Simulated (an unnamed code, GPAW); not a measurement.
# CrPbS3 (model structure): what the settings do to the optical spectrum, part 2 of 2

Aim: to see which settings the spectrum of CrPbS3 (model structure) depends on. The structure is a model built here, which may or may not match a known phase. It was built so: All O replaced by S in the Pm-3m structure of CrPbO3. The cell is first relaxed with the unnamed code.

GPAW 26.7.0; DFT, revPBE, plane-wave PAW (GPAW data sets), scalar-relativistic, RPA, optical limit.

So far. Step 3 (Ground state): There are states at the Fermi level within the smearing, so the occupations stay smeared and the carriers get a Drude term.

### 7. Carrier damping, 0.4 eV (continued)

The runs together. Table of Im ε by photon energy; read off at these points:

| photon energy (eV) | base run | carrier damping, 0.4 eV |
| --- | --- | --- |
| 0.5 | 67.5 | - |
| 1.0 | 7.14 | - |
| 2.0 | 17.7 | 18.3 |
| 2.5 | 19.8 | 20.1 |
| 3.0 | 7.79 | 7.98 |
| 4.0 | 10.1 | 10.2 |
| 5.0 | 7.67 | 7.71 |
| 6.0 | 3.05 | 3.08 |
| 7.0 | 1.84 | 1.85 |
| 8.0 | 3.72 | 3.73 |
| 9.0 | 3.82 | 3.83 |
| 10.0 | 2.87 | 2.88 |
| 11.0 | 2.62 | 2.63 |
| 12.0 | 2.12 | 2.12 |
| 13.0 | 1.59 | 1.59 |
| 14.0 | 1.45 | 1.45 |

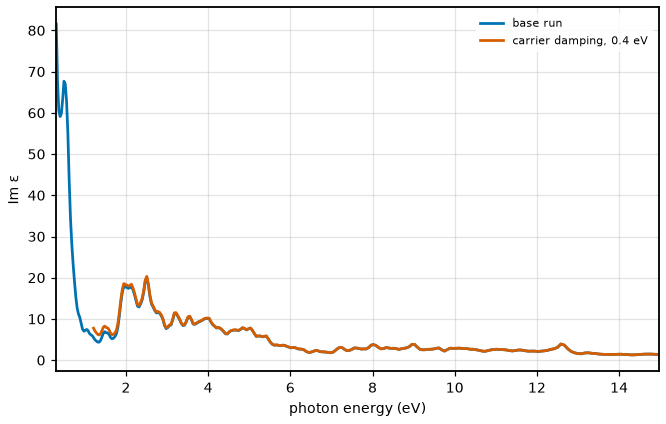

Im ε, plotted against photon energy.

The most distinct maxima of the Im ε (base run) lie at 0.49 and 2.51 eV, the highest at 0.492 eV. 

### 8. Coarser mesh, 4×4×4

A change of the response mesh tests the sum over the zone.

This step: DFT, revPBE, plane-wave PAW (GPAW data sets), scalar-relativistic, bands at fixed density (GPAW 26.7.0).

Contents of nscf.py:

```python
from ase.dft.bandgap import bandgap
from gpaw import GPAW, FermiDirac

calc = GPAW('gs.gpw').fixed_density(kpts={'size': (4, 4, 4), 'gamma': True}, nbands=60, convergence={'bands': 54},
                                    occupations=FermiDirac(0.05), txt='nscf.txt')
print('gap (eV)', bandgap(calc, output=None)[0])
print('direct gap (eV)', bandgap(calc, direct=True, output=None)[0])
print('top band over the Fermi level (eV)', min(calc.get_eigenvalues(kpt=k)[53] for k in range(len(calc.get_ibz_k_points()))) - calc.get_fermi_level())
calc.write('full.gpw', mode='all')
```

Command:

```
> OMP_NUM_THREADS=1 python nscf.py
```

Numbers of over 12 decimals in the logs are rounded to 6 here.

Log:

```text
Diagonalizing LCAO Hamiltonian
Converting LCAO to pw mode
convergence criteria:
- Maximum integral of absolute [eigenst]ate change: 4e-08 eV^2 / valence electron
maximum number of iterations: 150

SCF iterations
|iter     |      energy | eigst |  dens |  magmom |
|iter:   1||             | +3.30 |       |  +2.8205|
|iter:   2||             | +2.13 |       |  +2.8205|
|iter:   3||             | +1.41 |       |  +2.8205|
[...]
|iter:  27||             | -7.39 |       |  +2.8205|
|iter:  28||             | -7.37 |       |  +2.8205|
|iter:  29||             | -7.53c|       |  +2.8205|
SCF steps: 29
  __  _  _
 | _ |_)|_||  |
 |__||  | ||/\| - 26.7.0

Versions:
  Python: 3.12.14
  ASE:    3.29.0
  Numpy:  2.5.5
  Scipy:  1.18.1
  Libxc:  7.0.0

Input parameters:
  mode=PW(ecut=500.0),
  convergence={'bands': 54},
  gpts=array([25, 25, 25]),
  kpts=MonkhorstPack(size=(4, 4, 4), gamma=True),
  maxiter=150,
  nbands=60,
  occupations=Occupations(name='fermi-dirac', width=0.05, fixmagmom=False),
  parallel={},
  xc=XC(name='revPBE')

--- standard output ---
gap (eV) 0.0
direct gap (eV) 0.0
top band over the Fermi level (eV) 18.423381
```

### 9. Dielectric function on the coarser mesh, 4×4×4

This step: DFT, revPBE, plane-wave PAW (GPAW data sets), scalar-relativistic, RPA, optical limit (GPAW 26.7.0).

Contents of df.py:

```python
from gpaw.response.df import DielectricFunction

df = DielectricFunction('full.gpw', frequencies={'type': 'nonlinear', 'domega0': 0.03, 'omega2': 8},
                        ecut=50,
                        eta=0.05,
                        nbands=54,
                        rate=0.1,
                        txt='df.txt')
for direction in ['x']:
    df.get_dielectric_function(xc='RPA', direction=direction, filename=f'df_{direction}.csv')
```

Command:

```
> OMP_NUM_THREADS=1 python df.py
```

Log:

```text
Using integrator: PointIntegrator
NonLinearFrequencyDescriptor(from 0.000 to 37.517 eV, 426 points)
Nonperiodic BCs:  [False False False]
Using integrator: PointIntegrator
NonLinearFrequencyDescriptor(from 0.000 to 37.517 eV, 426 points)
Nonperiodic BCs:  [False False False]
Using integrator: PointIntegrator

Calculating chi0 body with:
    Ground state adapter containing:
    Number of spins: 2
    Number of kpoints: 64
    Number of irreducible kpoints: 10
    Number of completely occupied states: 15
    Number of partially occupied states: 23

[...]
Integral kind: spectral function wings

Calculating drude chi0 with:
    Number of frequency points:426
    Plasma frequency decay rate: 0.1 eV

    Ground state adapter containing:
    Number of spins: 2
    Number of kpoints: 64
    Number of irreducible kpoints: 10
    Number of completely occupied states: 15
    Number of partially occupied states: 23

Symmetries of q_c:
    Direct symmetries (Uq -> q): 48
    Indirect symmetries (TUq -> q): 0
In total 48 allowed symmetries.

10 groups of equivalent kpoints. 84.375% reduction.

Integral kind: intraband
Plasma frequency:
[[0.8-0.j 0. +0.j 0. +0.j]
 [0. +0.j 0.8-0.j 0. +0.j]
 [0. +0.j 0. +0.j 0.8-0.j]]
```

The sum runs over mesh points 0.33 Å⁻¹ apart with no interpolation, so peaks are partly noise of the mesh, and the Drude plasma energy, a sum over the Fermi surface, isn't converged.

The Im ε has structure finer than the step of the table below, so its rows give means over 1 eV, whole bins alone (the curve runs from 0.305 to 15.0 eV). Peaks (eV: height): base run 0.5: 67.7, 2.5: 20.0; dielectric function on the coarser mesh, 4×4×4 0.5: 77.7, 1.6: 19.1, 2.1: 25.6.

The runs together. Im ε against photon energy; means over each step:

| photon energy (eV) | base run | dielectric function on the coarser mesh, 4×4×4 |
| --- | --- | --- |
| 1 | 16.5 | 15.3 |
| 2 | 12.8 | 16.6 |
| 3 | 10.9 | 11.4 |
| 4 | 8.74 | 8.97 |
| 5 | 6.73 | 5.57 |
| 6 | 3.10 | 3.52 |
| 7 | 2.30 | 2.35 |
| 8 | 3.01 | 2.71 |
| 9 | 2.92 | 3.57 |
| 10 | 2.74 | 2.29 |
| 11 | 2.43 | 2.81 |
| 12 | 2.37 | 2.37 |
| 13 | 2.21 | 2.12 |
| 14 | 1.39 | 1.43 |

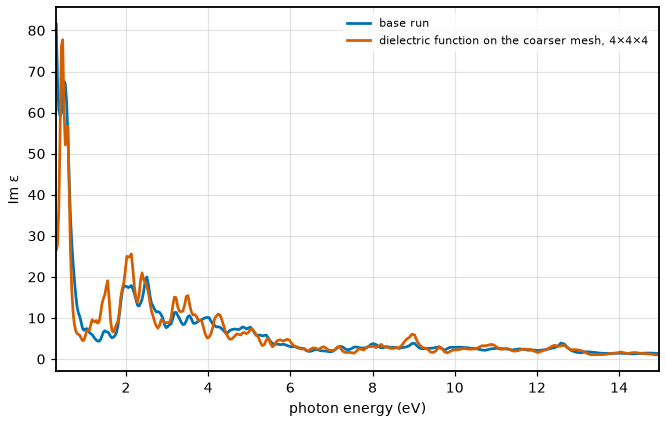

Im ε against photon energy.

### 10. Summary of results

**Reading.** The carriers' damping of 0.1 eV is typed, not computed; it shapes the response at the lowest energies. Spin-orbit coupling is left out although heavy atoms are present. The magnetic state comes from one start and need not be the lowest. In this version of GPAW the matrix elements of the optical limit are incomplete, which can lower ε − 1 by up to a tenth where first-row anions or d states rule, and shift it by more in d metals. GPAW's carrier term has the form −ωp²/(ω + i·rate)², which damps like twice the rate and fails at low energy, so the curves leave the lowest energies out. In the base run the sum runs over mesh points 0.17 Å⁻¹ apart with no interpolation, so peaks are partly noise of the mesh, and the Drude plasma energy, a sum over the Fermi surface, isn't converged.

[Machine, clock and banner lines and Python warnings are left out of the logs.]

[Logs are printed without paths, hosts, clocks, repeated set-up lines and the standing remarks that a program may print on its own settings, such as how far it seeks lower states.]

[Hosts, paths, dates, database ids (printed as entryN), source tags and the programs' standing remarks are cut or masked in the printed files.]
